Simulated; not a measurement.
# SiNH₅ (singlet): wave-function methods side by side at distance N1–H4 along a hydrogen transfer = 1.012 Å, cc-pVDZ, part 2 of 2

Gaussian basis; cc-pVDZ, core rule «outside noble gas», up to 6 orbitals frozen. Earlier steps stand in the parts before.

### Step 8. CASSCF and MRCISD+Q, 2 electrons in 2 orbitals

File in.yaml:

```yaml
crystal:
  periodic: [false, false, false]
  atoms:
    - {symbol: N, position_ang: [-2.062236, 0.025300, -0.018825]}
    - {symbol: H, position_ang: [-2.359515, 0.993134, -0.018825]}
    - {symbol: H, position_ang: [-2.359515, -0.376999, 0.861435]}
    - {symbol: H, position_ang: [-1.049775, 0.025300, -0.018825]}
    - {symbol: Si, position_ang: [1.111764, 0.025300, -0.018825]}
    - {symbol: H, position_ang: [1.723945, -0.848984, 1.071187]}
    - {symbol: H, position_ang: [1.723945, -0.848984, -1.108837]}
basis:
  gaussian: {orbitals: cc-pVDZ}
correlation: {method: fic_mrcisd_q, electrons: outside_noble_gas, active_space: {window: {electrons: 2, orbitals: 2}}}
```

The run is started by

```console
$ dft run in.yaml --threads 1 --pin off --events-out ev --progress --plain --max-ram 2393MiB
```

Log (excerpt; [...] marks lines left out):

```text
Functional definition: HF
  name "HF"
  cite "Fock, Z. Phys. 61, 126 (1930) doi:10.1007/BF01340294"
  parent pbe
[...]
535 factors; integrals over basis functions are off by at most 1.3e-3 eV
[...]
mean field -9420.58331996 eV, -346.2000515079 hartree, gradient 5.2e-6 eV, S^2 0.000000; 0 other end points of the search recorded, 0 dependent functions left out; unrestricted orbitals would lower it
reference -9420.58331996 eV, -346.2000515079 hartree; 13, 13 occupied and 44, 44 virtual orbitals, 535 factors
state -9421.10419593 eV, -346.2191933465 hartree
contracted CI cycle   1: correlation 0.00000000 eV, 0.0000000000 hartree, residual 2.59e1 eV
contracted CI cycle   2: correlation -7.36843658 eV, -0.2707850499 hartree, residual 3.67e0 eV
contracted CI cycle   3: correlation -7.56147373 eV, -0.2778790342 hartree, residual 8.55e-1 eV
[...]
contracted CI cycle   4: correlation -7.54884851 eV, -0.2774150659 hartree, residual 3.97e-1 eV
contracted CI cycle   5: correlation -7.55165185 eV, -0.2775180870 hartree, residual 1.86e-1 eV
contracted CI cycle   6: correlation -7.55220546 eV, -0.2775384315 hartree, residual 8.04e-2 eV
contracted CI cycle   7: correlation -7.55230919 eV, -0.2775422437 hartree, residual 3.04e-2 eV
contracted CI cycle   8: correlation -7.55232505 eV, -0.2775428264 hartree, residual 1.18e-2 eV
contracted CI cycle   9: correlation -7.55232737 eV, -0.2775429115 hartree, residual 4.84e-3 eV
contracted CI cycle  10: correlation -7.55232772 eV, -0.2775429246 hartree, residual 1.87e-3 eV
state -9421.05561584 eV, -346.2174080612 hartree; corrected -9429.48676354 eV, -346.5272470244 hartree
state -9421.10419593 eV, -346.2191933465 hartree; corrected -9429.49459461 eV, -346.5275348111 hartree
the orbitals are reached from a further start. From the first start the search ends at -9421.05561199 eV, -346.2174079196 hartree
Total energy: -9429.49459461 eV, -346.5275348111 hartree
```

Wall time 1.8 s (1 thread of Intel Xeon 6975P-C, shared host).

From the report: 4 determinants; active occupations 1.92, 0.08.

### Step 9. CASSCF and NEVPT2, 2 electrons in 2 orbitals

Changes to in.yaml since step 8:

```diff
@@ -12,2 +12,2 @@
   gaussian: {orbitals: cc-pVDZ}
-correlation: {method: fic_mrcisd_q, electrons: outside_noble_gas, active_space: {window: {electrons: 2, orbitals: 2}}}
+correlation: {method: sc_nevpt2, electrons: outside_noble_gas, active_space: {window: {electrons: 2, orbitals: 2}}}
```

Same command.

Log (excerpt; [...] marks lines left out):

```text
Functional definition: HF
  name "HF"
  cite "Fock, Z. Phys. 61, 126 (1930) doi:10.1007/BF01340294"
  parent pbe
[...]
535 factors; integrals over basis functions are off by at most 1.3e-3 eV
[...]
mean field -9420.58331996 eV, -346.2000515079 hartree, gradient 5.2e-6 eV, S^2 0.000000; 0 other end points of the search recorded, 0 dependent functions left out; unrestricted orbitals would lower it
reference -9420.58331996 eV, -346.2000515079 hartree; 13, 13 occupied and 44, 44 virtual orbitals, 535 factors
state -9421.10419593 eV, -346.2191933465 hartree
state -9421.10419593 eV, -346.2191933465 hartree; corrected -9428.27183501 eV, -346.4825992245 hartree
state -9421.05561584 eV, -346.2174080612 hartree
state -9421.05561584 eV, -346.2174080612 hartree; corrected -9428.13179019 eV, -346.4774526723 hartree
state -9421.10419593 eV, -346.2191933465 hartree; corrected -9428.27183501 eV, -346.4825992245 hartree
the orbitals are reached from a further start. From the first start the search ends at -9421.05561199 eV, -346.2174079196 hartree
Total energy: -9428.27183501 eV, -346.4825992245 hartree
```

Wall time 1.1 s (1 thread of Intel Xeon 6975P-C, shared host).

From the report: 4 determinants; active occupations 1.92, 0.08.

### Step 10. CASSCF and MRCISD+Q, 8 electrons in 8 orbitals

Changes to in.yaml since step 9:

```diff
@@ -12,2 +12,2 @@
   gaussian: {orbitals: cc-pVDZ}
-correlation: {method: sc_nevpt2, electrons: outside_noble_gas, active_space: {window: {electrons: 2, orbitals: 2}}}
+correlation: {method: fic_mrcisd_q, electrons: outside_noble_gas, active_space: {window: {electrons: 8, orbitals: 8}}}
```

Same command.

Log (excerpt; [...] marks lines left out):

```text
Functional definition: HF
  name "HF"
  cite "Fock, Z. Phys. 61, 126 (1930) doi:10.1007/BF01340294"
  parent pbe
[...]
535 factors; integrals over basis functions are off by at most 1.3e-3 eV
[...]
mean field -9420.58331996 eV, -346.2000515079 hartree, gradient 5.2e-6 eV, S^2 0.000000; 0 other end points of the search recorded, 0 dependent functions left out; unrestricted orbitals would lower it
reference -9420.58331996 eV, -346.2000515079 hartree; 13, 13 occupied and 44, 44 virtual orbitals, 535 factors
state -9423.41892893 eV, -346.3042582154 hartree
contracted CI cycle   1: correlation 0.00000000 eV, 0.0000000000 hartree, residual 2.11e1 eV
contracted CI cycle   2: correlation -5.42050985 eV, -0.1992000627 hartree, residual 3.52e0 eV
contracted CI cycle   3: correlation -5.58286398 eV, -0.2051664670 hartree, residual 9.93e-1 eV
[...]
contracted CI cycle   3: correlation -6.65308864 eV, -0.2444964978 hartree, residual 1.28e0 eV
contracted CI cycle   4: correlation -6.67517690 eV, -0.2453082265 hartree, residual 3.75e-1 eV
contracted CI cycle   5: correlation -6.67711193 eV, -0.2453793375 hartree, residual 1.20e-1 eV
contracted CI cycle   6: correlation -6.67731827 eV, -0.2453869204 hartree, residual 4.56e-2 eV
contracted CI cycle   7: correlation -6.67734704 eV, -0.2453879776 hartree, residual 1.70e-2 eV
contracted CI cycle   8: correlation -6.67735104 eV, -0.2453881248 hartree, residual 5.67e-3 eV
contracted CI cycle   9: correlation -6.67735149 eV, -0.2453881413 hartree, residual 2.17e-3 eV
contracted CI cycle  10: correlation -6.67735156 eV, -0.2453881438 hartree, residual 8.16e-4 eV
state -9422.24526145 eV, -346.2611267310 hartree; corrected -9429.53653658 eV, -346.5290761500 hartree
state -9423.41892893 eV, -346.3042582154 hartree; corrected -9429.57945937 eV, -346.5306535332 hartree
[...]
Total energy: -9429.57945937 eV, -346.5306535332 hartree
```

Wall time 16 s (1 thread of Intel Xeon 6975P-C, shared host); peak memory 0.34 GiB.

From the report: 4,900 determinants; active occupations 1.99, 1.98, 1.98, 1.98, 0.02, 0.02, 0.02, 0.02.

### Step 11. CASSCF and NEVPT2, 8 electrons in 8 orbitals

Changes to in.yaml since step 10:

```diff
@@ -12,2 +12,2 @@
   gaussian: {orbitals: cc-pVDZ}
-correlation: {method: fic_mrcisd_q, electrons: outside_noble_gas, active_space: {window: {electrons: 8, orbitals: 8}}}
+correlation: {method: sc_nevpt2, electrons: outside_noble_gas, active_space: {window: {electrons: 8, orbitals: 8}}}
```

Launched as before.

Log (excerpt; [...] marks lines left out):

```text
Functional definition: HF
  name "HF"
  cite "Fock, Z. Phys. 61, 126 (1930) doi:10.1007/BF01340294"
  parent pbe
[...]
535 factors; integrals over basis functions are off by at most 1.3e-3 eV
[...]
mean field -9420.58331996 eV, -346.2000515079 hartree, gradient 5.2e-6 eV, S^2 0.000000; 0 other end points of the search recorded, 0 dependent functions left out; unrestricted orbitals would lower it
reference -9420.58331996 eV, -346.2000515079 hartree; 13, 13 occupied and 44, 44 virtual orbitals, 535 factors
state -9423.41892893 eV, -346.3042582154 hartree
state -9423.41892893 eV, -346.3042582154 hartree; corrected -9428.06135173 eV, -346.4748641067 hartree
state -9423.06869462 eV, -346.2913873418 hartree
state -9423.06869462 eV, -346.2913873418 hartree; corrected -9428.11166960 eV, -346.4767132543 hartree
state -9423.06869462 eV, -346.2913873418 hartree; corrected -9428.11166960 eV, -346.4767132543 hartree
state -9422.24526145 eV, -346.2611267310 hartree
state -9422.24526145 eV, -346.2611267310 hartree; corrected -9428.24812739 eV, -346.4817279854 hartree
state -9422.24526145 eV, -346.2611267310 hartree; corrected -9428.24812739 eV, -346.4817279854 hartree
the orbitals are reached from a further start. From the first start the search ends at -9423.06863716 eV, -346.2913852302 hartree
WARN: the results are in doubt because another end's mean lies 1.174 eV lower, and its corrected mean 0.187 eV higher
Total energy: -9428.24812739 eV, -346.4817279854 hartree
In doubt: another end's mean lies 1.174 eV lower, and its corrected mean 0.187 eV higher
```

It took 10 s on 1 thread of Intel Xeon 6975P-C, shared host.

From the report: 4,900 determinants; active occupations 2.00, 1.98, 1.98, 1.91, 0.07, 0.03, 0.02, 0.01. The program marks this result as in doubt; its last lines say why.

### Step 12. Misses and costs

No level here is safe as a reference; RCCSDT(Q) serves as a yardstick only. Rows without a time come out of other runs: HF, MP2 and CCSD of CCSD(T), CCSDT of CCSDT(Q), CASSCF and MRCISD of the multireference runs. The times of RCCSD(T), UCCSD(T) include forces.

Differences are taken before rounding.

| method | energy from the lowest RHF (kJ/mol) | from RCCSDT(Q) (kJ/mol) | time |
| --- | --- | --- | --- |
| RHF | 0.0 | +871.7 |  |
| UHF | -7.0 | +864.7 |  |
| RMP2 | -736.9 | +134.8 |  |
| UMP2 | -723.1 | +148.6 |  |
| CISD | -765.5 | +106.2 | 3 s |
| RCCSD | -849.5 | +22.2 |  |
| UCCSD | -848.4 | +23.3 |  |
| RCCSD(T) | -867.9 | +3.8 | 2 s |
| UCCSD(T) | -867.1 | +4.6 | 11 s |
| BCCD(T) | -868.0 | +3.7 | 1.1 s |
| RCCSDT | -870.4 | +1.3 |  |
| RCCSDT(Q) | -871.7 | 0 | 37 s |
| CASSCF pair | -50.3 | +821.5 |  |
| NEVPT2 pair | -741.8 | +129.9 | 1.1 s |
| MRCISD pair | -781.1 | +90.6 |  |
| MRCISD+Q pair | -859.8 | +11.9 | 1.8 s |
| CASSCF frontier | -273.6 | +598.1 |  |
| MRCISD frontier | -814.5 | +57.3 |  |
| MRCISD+Q frontier | -868.0 | +3.7 | 16 s |

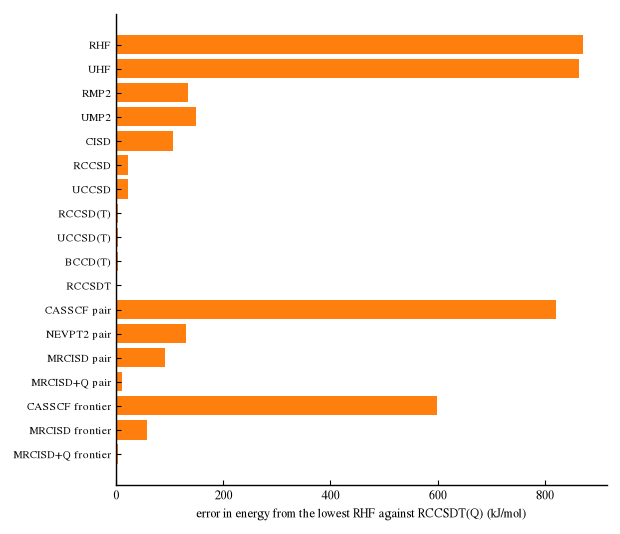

How far each level lands from RCCSDT(Q).

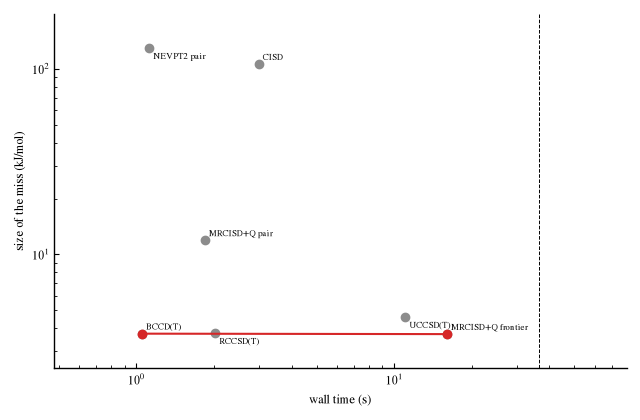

Miss against cost. Red marks the levels that no quicker level drawn beats (of those quicker than the yardstick), and the dashed line is the time of RCCSDT(Q). Times are from a shared host.

Not comparable, so not listed: CASSCF and NEVPT2, 8 electrons in 8 orbitals (they don't share determinant, frozen orbitals or solution with the rows shown, or repeat one).

### Step 13. Outcome

What follows sums up all 2 parts.

| quantity | value |
| --- | --- |
| RCCSDT(Q) below the RHF energy | -9.0347 eV |
| RMP2 from RCCSDT(Q) | +134.8 kJ/mol |
| UMP2 from RCCSDT(Q) | +148.6 kJ/mol |
| RCCSD from RCCSDT(Q) | +22.2 kJ/mol |
| RCCSD(T) from RCCSDT(Q) | +3.8 kJ/mol |
| UCCSD(T) from RCCSDT(Q) | +4.6 kJ/mol |
| NEVPT2 pair from RCCSDT(Q) | +129.9 kJ/mol |
| MRCISD+Q pair from RCCSDT(Q) | +11.9 kJ/mol |
| MRCISD+Q frontier from RCCSDT(Q) | +3.7 kJ/mol |
| T1 diagnostic | 0.011 |

What this shows: RCCSD(T) misses by +3.8 kJ/mol, 0.4 % of the correlation energy. Warnings: restricted reference is unstable; spin contamination.
